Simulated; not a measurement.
# The self-interstitial F_i (6-fold void) in CsCaF3 (Pm-3m) at charge +1, part 2 of 2

How does the lattice of CsCaF3 (Pm-3m) respond to F_i (6-fold void) at charge +1, and which states lie at the filling edge? The model is a cell of 60 host atoms with 1 F put in.

Plane-wave PAW DFT, PBEsol; relaxation and single points of a defect supercell at fixed charge in a uniform background.

So far: Starting point; Geometry, PBEsol.

**2. Geometry, PBEsol (continued)**

Level of this step: plane-wave PAW DFT, PBEsol; relaxation of all atoms of a defect supercell at fixed charge in a uniform background.

Step by step:

```csv
step,energy less that of the first step (eV),largest force component (eV/Å)
1,0.0000,2.7019
2,-1.0401,1.5803
3,-1.4359,0.2233
4,-1.4930,0.1542
5,-1.5222,0.0620
6,-1.5345,0.0424
7,-1.5126,0.2452
8,-1.5368,0.0200
```

Relaxation step 7 was tried and not accepted.

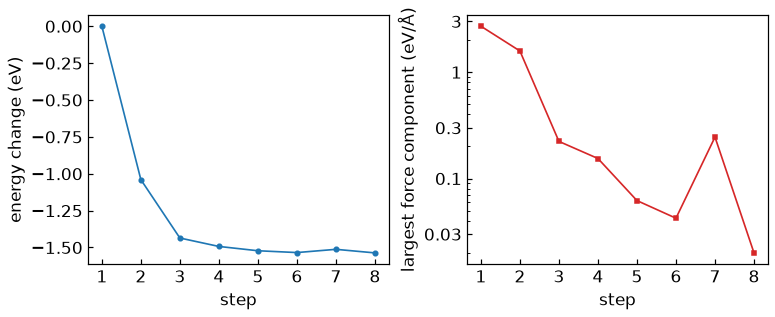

Energy and largest force along the relaxation.

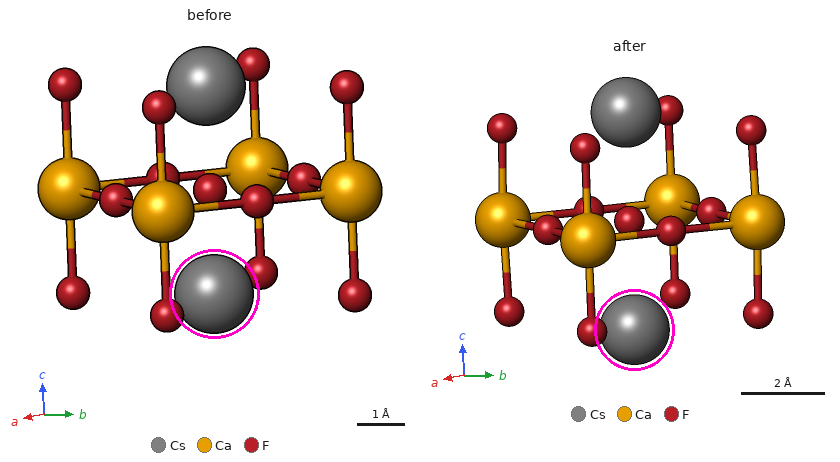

Before and after: the atoms that start within 5 Å of the centre. Cs33, which moves most, is ringed if it is among them.

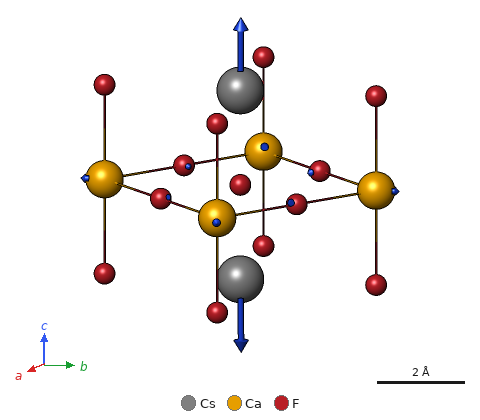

Displacements in the relaxation from the typed sites near the centre, exaggerated, the mean shift taken out; the longest in the cell stands for 0.41 Å.

The atoms that moved most (Å, from the sites as typed, ahead of the random displacement, the mean shift of all atoms taken out):

```csv
atom,dx,dy,dz,length
Cs33,-0.002,0.006,-0.408,0.408
Cs48,-0.002,0.003,0.408,0.408
F54,-0.001,0.073,-0.001,0.073
F56,-0.068,0.003,0.001,0.069
F53,0.000,-0.068,0.001,0.068
F57,0.068,-0.002,0.000,0.068
Ca6,0.046,-0.044,0.001,0.064
Ca36,-0.043,0.041,0.000,0.059
```

The largest force component ends at 0.0200 eV/Å, within the tolerance of 0.02 eV/Å. The energy fell by 1.54 eV, counted from the randomly displaced start.

Neighbours of F61 at the end:

```csv
atom,distance (Å)
F38,2.204
F42,2.205
F39,2.213
F41,2.215
Cs33,2.655
Cs48,2.655
Ca6,3.222
Ca34,3.227
Ca35,3.231
Ca36,3.256
```

**3. Levels and charges at this geometry**

The relaxed structure is kept and the sampling changed to a 2×2×2 shifted mesh. This run also reports how far each state near the gap is spread, and the spin density at the nuclei.

The sampling is now a 2×2×2 shifted mesh.

The input, qp1_M2.point/input.yaml:

```yaml
crystal:
  checkpoint: "../qp1_M2.relax.run"
  host: checkpoint
total_charge: 1
basis:
  ecutwfc: 420
  xc_grid: 2
hamiltonian:
  xc: pbesol
kpoints:
  mp_grid: { grid: [2, 2, 2], shift: [0.5, 0.5, 0.5] }
magnetization:
  spin_polarized: true
  initial_magnetization: 2
  spin_locking: { lock_magnetization: hard }
scf:
  occupations: { method: fermi_dirac, width: 0.01 }
  max_iter: 60
output:
  forces: true
  eigenvalues: true
  charged_corrections:
    epsilon: 2.41
    static_epsilon: 9.75
    defect_position: [0.666667, 0.666667, 0.25]
  eigenstates: { localisation: true }
  populations: true
  efg: {}
  band_densities: [{ bands: [v1, v1] }, { bands: [c1, c1] }]
  write_density: true
  write_potential: true
  volumetric_format: npy
  elf: true
checkpoint:
  read: "../qp1_M2.relax.run"
  write: "../qp1_M2.point.run"
  compress: false
  write_wavefunctions: false
  write_every: 100000
```

Command:

```sh
dft run input.yaml --threads 4 --pin off --max-ram 7536MiB --backend cpu --events-out ev --progress --plain --runs-dir out
```

Numbers of over 12 decimals in the logs are rounded to 6 here.

Log:

```text
[...]
crystal.checkpoint: the structure is that of <dir>, a `relax` run, at its step 8: its result, under pbesol at a charge of 1 e; 61 atoms read, 0 with a starting moment; crystal.structure_sha256 for this input is
Cs: output.efg is read without spin–orbit coupling, which moves field gradients at and beside such atoms by some per cent and up to a factor of two; PAW files take it under magnetization.noncollinear and magnetization.spin_orbit
[...]
Crystal: 61 atoms, lattice volume = 1088.937 Å³
Basis set: ecut = 420 eV, 21293 PW (Γ), exchange–correlation on 144×180×128 points (8 copies of the dense FFT grid, shifted against one another)
Bands: 305, of which v1, the nominal top of the filled ones, is band 243 counted from 1 (242 counted from 0)
Symmetry: 1 space group operations
[...]
k-points: 4 of 8 (time reversal used)
[...]
Stability of the state it starts from, as read at its close in the collinear treatment: not read negative (Ritz values of 1 − χ₀K, real part plus size of imaginary part, from 0.96 to 0.97, by its mixing steps under no symmetry); [...]
Starting moments: Σ|m| = 2 μB on 61 of 61 sites; this step starts from the density that it was given
[...]
iter 1 solved again at ethr=2.16e-7 eV; its pass at ethr=3.10e-3 eV (dr2=1.05e-3 eV) is discarded
[...]
SCF iter   8: F=-118278.036826 eV  HF=-118278.036826 eV  |F-HF|=1.98e-8  |Δ(HF+E_count)|=   4.32e-8  Δρ=1.58e-6 (↑5.61e-7 ↓1.58e-6)  dr2=3.70e-8  dr2_m=5.10e-9  M=2.000 μB ∫|m|=2.158 μB  ethr=2.06e-11  ⟨swp⟩=5.0  Hψ=12596  notcnv=0
SCF 1 converged in 8 iterations: F = -118278.036826 eV  dr2 = 3.70e-8
[...]
SCF converged after 8 iterations
[...]
Magnetization: 2.0000 μB (244.0000 up, 242.0000 down)
Absolute magnetization: 2.1594 μB (∫|ρ↑−ρ↓|, with the PAW one-centre terms)
[...]
Per-site moments (μB) at R_I (Å): [(0.00156537, 1.290502), (0.00160337, 1.289760), (0.000202931, 1.299304), [... 58 left out ...]
Free energy (F): -118278.036826 eV
[...]
Internal energy: -118278.036825 eV  (E = F + TS)
E sigma→0 (E₀):  -118278.036826 eV
Entropy (-TS):   -0.000001 eV (-0.000 meV/atom)
Fermi energy:    2.914723 (↑ 6.600299, ↓ 2.912507) eV
[...]
--- Forces (eV/Å), atoms counted from 1 ---
  atom   1  Cs     0.00114507    -0.00317166    -0.00122969
  atom   2  Cs     0.00001988     0.01019298    -0.00294198
  [... 30 atoms left out ...]
  atom  33  Cs    -0.00082636    -0.00690284     0.00702194
  atom  34  Ca    -0.00106787    -0.01980342    -0.00534490
  atom  35  Ca    -0.00779475     0.00028562    -0.00433760
  atom  36  Ca    -0.00824206    -0.00850240    -0.00294501
  [... 1 atom left out ...]
  atom  38  F      0.00036893    -0.00494686    -0.00100446
  atom  39  F     -0.00172587     0.01465582     0.00243179
  [... 1 atom left out ...]
  atom  41  F     -0.00680542     0.00131982     0.00033824
  atom  42  F     -0.01060175     0.00385540     0.00131148
  [... 5 atoms left out ...]
  atom  48  Cs    -0.00174331    -0.00466388    -0.00659773
  [... 12 atoms left out ...]
  atom  61  F      0.00529477    -0.00764534     0.00127876
  max |Σ_I F_I| component: 1.24e-4 eV/Å
--- PAW observables at the nuclei: V_zz in 10²¹ V/m², potentials from the cell's mean, atoms counted from 1 ---
  [... 64 lines on atoms farther from the defect left out ...]
  atom  33  Cs V_zz =    -4.933569   η = 0.0187   by run symmetry: allowed
            electrostatic potential = -9375.335174 V   contact ρ = 1897983.673891 e/Å³   contact ρ_s (e/Å³): all electrons -0.141809, valence -0.136872
  atom  34  Ca V_zz =    -0.767822   η = 0.2776   by run symmetry: allowed
[...]
atom  35  Ca V_zz =    -0.815911   η = 0.4653   by run symmetry: allowed
[...]
atom  36  Ca V_zz =    -0.765167   η = 0.0921   by run symmetry: allowed
[...]
atom  38  F  V_zz =   +12.694102   η = 0.2730   by run symmetry: allowed
[...]
atom  39  F  V_zz =   +12.308302   η = 0.2756   by run symmetry: allowed
[...]
atom  41  F  V_zz =   +12.403395   η = 0.2746   by run symmetry: allowed
[...]
atom  42  F  V_zz =   +12.793757   η = 0.2703   by run symmetry: allowed
[...]
atom  48  Cs V_zz =    -4.949055   η = 0.0154   by run symmetry: allowed
[...]
atom  61  F  V_zz =   -21.228418   η = 0.0171   by run symmetry: allowed
[...]
--- Charged-cell corrections in eV (Makov–Payne, q = +1.000 e, ε = 2.410 of the electrons, 9.750 with the ions) ---
[...]
E_corr1          = +0.806253  (monopole, q²α_M/2εL)
  F Makov-Payne    = n/a  (the rows are of the electrons' constant alone; dft place-levels tells what screens the charge)
[...]
--- Band table (eV; the first three rows and the last of 8) ---
[...]
[... further k-points left out ...]
--- Löwdin populations: 61 sites ---
  site symbol       q [e]    m [muB]
     0     Cs      8.1064     0.0012
     1     Cs      8.1065     0.0012
  [... 30 atoms left out ...]
    32     Cs      8.1088    -0.0011
    33     Ca      8.2524    -0.0014
    34     Ca      8.2523    -0.0014
    35     Ca      8.2532    -0.0013
  [... 1 atom left out ...]
    37      F      7.5545     0.2889
    38      F      7.5605     0.2809
  [... 1 atom left out ...]
    40      F      7.5599     0.2819
    41      F      7.5536     0.2903
  [... 5 atoms left out ...]
    47     Cs      8.1088    -0.0012
  [... 12 atoms left out ...]
    60      F      7.1637     0.7791
  spilling = 0.007883 (of n_electrons = 486.000000)
--- Band densities, each state counted as filled ---
  window                                       electrons  max residual (eV)  cut levels
  bands: [v1, v1]                    1.000000 + 1.000000             1.1e-5           0
  bands: [c1, c1]                    1.000000 + 1.000000             1.5e-5           0
```

It took 4.1 min on 4 threads of Arm Neoverse V2, shared host; peak memory 6.2 GiB.

The column dr2 measures how far the density is from self-consistency, as an energy; F and HF (Harris–Foulkes) agree once it is small.

Under PBEsol at a 2×2×2 shifted mesh the largest force component on this structure is 0.03 eV/Å.

From eigenstates.tsv, first k-point; energies on the run's zero. The participation number counts the atoms that a state is spread over, of 61; bands count from 0.

```csv
spin,band,energy (eV),occupation,participation,largest share on,share
down,236,2.721,1.00,26.5,F30,0.07
down,237,2.737,1.00,22.5,F26,0.10
down,238,2.748,1.00,21.0,F13,0.08
down,239,2.755,1.00,23.3,F14,0.09
down,240,2.771,1.00,21.8,F13,0.09
down,241,2.785,1.00,22.0,F13,0.08
down,242,3.038,0.00,3.5,F61,0.38
down,243,3.045,0.00,3.5,F61,0.38
down,244,10.599,0.00,55.5,F12,0.02
down,245,11.062,0.00,55.0,F37,0.03
down,246,11.335,0.00,44.4,Cs32,0.04
up,238,2.717,1.00,24.4,F44,0.07
up,239,2.730,1.00,24.5,F53,0.08
up,240,2.744,1.00,20.2,F26,0.09
up,241,2.750,1.00,23.4,F14,0.09
up,242,2.763,1.00,23.0,F13,0.09
up,243,2.778,1.00,15.5,F7,0.11
up,244,10.589,0.00,55.5,F12,0.02
up,245,11.048,0.00,54.8,F37,0.03
up,246,11.323,0.00,44.8,F37,0.04
up,247,11.384,0.00,51.3,Cs18,0.04
up,248,11.408,0.00,39.0,Ca49,0.06
```

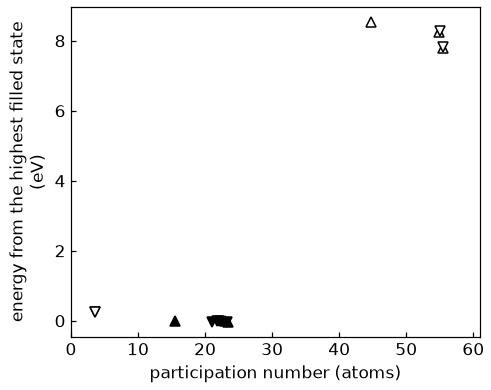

States next to the filling edge at the first k-point: energy against spread. Filled marks are occupied, open marks empty; triangles up and down are the spins.

Under PBEsol at the first k-point of a 2×2×2 shifted mesh, the highest filled state is spin down, spread over 22 of 61 atoms, and the lowest empty one, 0.25 eV above it, is spin down, spread over 4 of 61 atoms.

Löwdin populations of the atoms near the centre, and their excess over far atoms of the same element, which can also hold differences between inequivalent host sites (the log counts sites from 0):

```csv
atom,distance from the centre (Å),electrons,excess
F61,0.02,7.164,-0.600
F41,2.19,7.560,-0.204
F39,2.20,7.561,-0.203
F38,2.21,7.555,-0.209
F42,2.23,7.554,-0.210
Cs48,2.65,8.109,0.003
Cs33,2.66,8.109,0.003
Ca35,3.22,8.252,-0.007
```

The largest moments in the atoms' spheres: F61 0.78, F42 0.28, F38 0.28, F41 0.27, F39 0.27, F37 0.01 μB.

Contact couplings A = (2/3) μ0 ge μB gN μN ρs / (2S h), for each element's most abundant magnetic isotope:

```csv
atom,isotope,distance from the centre (Å),contact spin density (e/Å³),A (MHz)
F42,19F,2.23,0.205,64.0
F38,19F,2.21,0.204,63.7
F41,19F,2.19,0.200,62.5
F39,19F,2.20,0.199,62.0
F61,19F,0.02,0.118,36.7
Cs33,133Cs,2.66,-0.142,-6.2
Cs48,133Cs,2.65,-0.142,-6.2
Ca35,43Ca,3.22,-0.0412,0.9
Ca34,43Ca,3.23,-0.0410,0.9
Ca6,43Ca,3.24,-0.0407,0.9
```

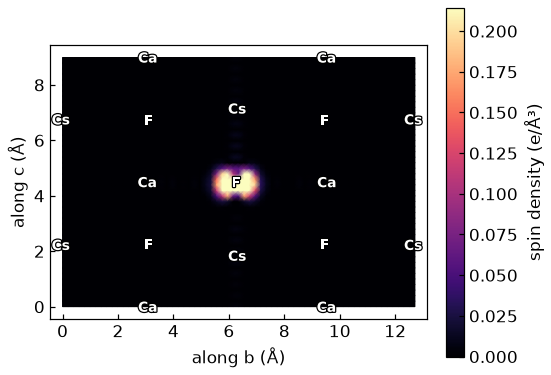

Spin density in the bc plane at fractional x = 0.667, through the centre, with atoms of Cs and Ca and F within 0.45 Å of it.

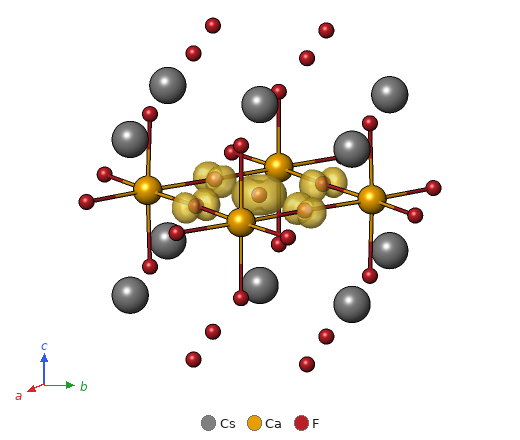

Surface of spin density = 0.1 e/Å³, which holds about 70 % of the integral of its size. Atoms within 5.5 Å of the centre are drawn.

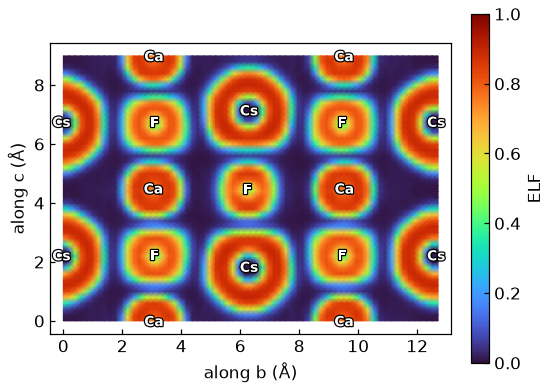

ELF in the bc plane at fractional x = 0.667, through the centre, with atoms of Cs and Ca and F within 0.45 Å of it. It is the smooth field of the valence electrons, not physical close to the nuclei.

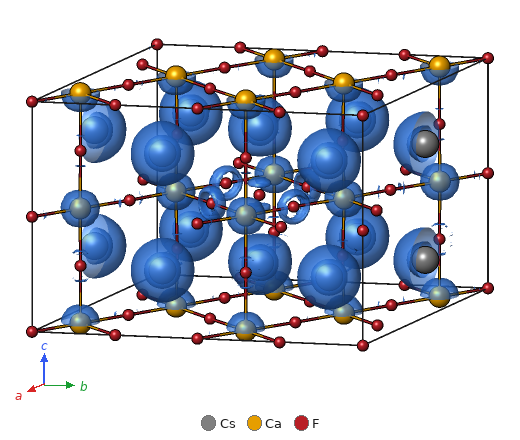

Surface of ELF = 0.82.

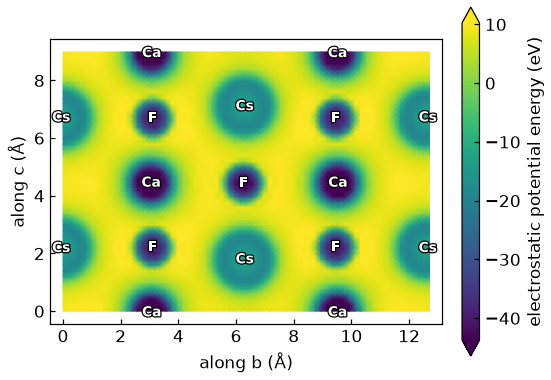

Electrostatic potential energy in the bc plane at fractional x = 0.667, through the centre, with atoms of Cs and Ca and F within 0.45 Å of it. With pseudopotentials it is smooth inside the atoms' cores, unlike the true potential.

From the caveats of place-levels on the PBEsol run of this state at a 2×2×2 shifted mesh, each cut to its opening words:

- charge +1 (2 μB): it parts from the run at its places by a charge that spreads by about 1.8 Å along one vector (1.7 Å or more is wide), by its potential at epsilon 2.41, taken [...]

**4. Results**

```
charge                                                                 : +1
total moment                                                           : 2.00 μB, locked in the input
energy over the lowest state of this charge, uncorrected               : 0.32 eV
energy gained in the first finished relaxation of this state as set up : 1.54 eV, from the start as set up
largest displacement from the places given at the start                : 0.41 Å
neighbours of F61                                                      : F 2.20, F 2.20, F 2.21, F 2.22, Cs 2.65, Cs 2.66 Å
highest filled state at the first k-point                              : spin down, spread over 22 of 61 atoms
lowest empty state at the first k-point                                : 0.25 eV above it, spin down, spread over 4 of 61 atoms
largest moment in an atom's sphere                                     : 0.78 μB on F61
largest contact hyperfine coupling                                     : 64 MHz (19F, F42)
```

At charge +1 the cell relaxes by 1.54 eV from its start (a figure that depends in part on that start) in its first finished relaxation; after the last one (PBEsol) atoms stand up to 0.41 Å from the places given at the start; at the first k-point the highest filled state is spread over 22 of 61 atoms and the lowest empty one lies 0.25 eV above it. place-levels (PBEsol) holds charge +1 at 0 μB (lowest) and 2 μB (0.30 eV over the lowest), and puts (+1/0) at -0.23 eV above the valence top, with a gap of 7.10 eV. Another run of this charge, with another spin or start, lies 0.32 eV lower under PBEsol at a 2×2×2 shifted mesh, so this is not the ground state. The energy fell by 1.537 eV from the randomly displaced start; against the sites as typed, Cs33 ends farthest off, by 0.41 Å, once the mean shift is taken out. Keep in mind: the images are only 9.0 Å apart; PBEsol makes the gap too small and tends to spread out bound carriers; spin–orbit coupling, which can matter with heavy atoms, is left out.

[Logs are printed without paths, hosts, clocks, repeated set-up lines and the standing remarks that a program may print on its own settings, such as how far it seeks lower states.]

[Hosts, paths, dates, database ids (printed as entryN), source tags and the programs' standing remarks are cut or masked in the printed files.]

[A defect's name tells the site on which it was built; relaxed atoms can leave that site.]

[For some hosts the program warned that the k-mesh of the response run may be too coarse for force constants and the static dielectric constant; such warnings are not shown here.]
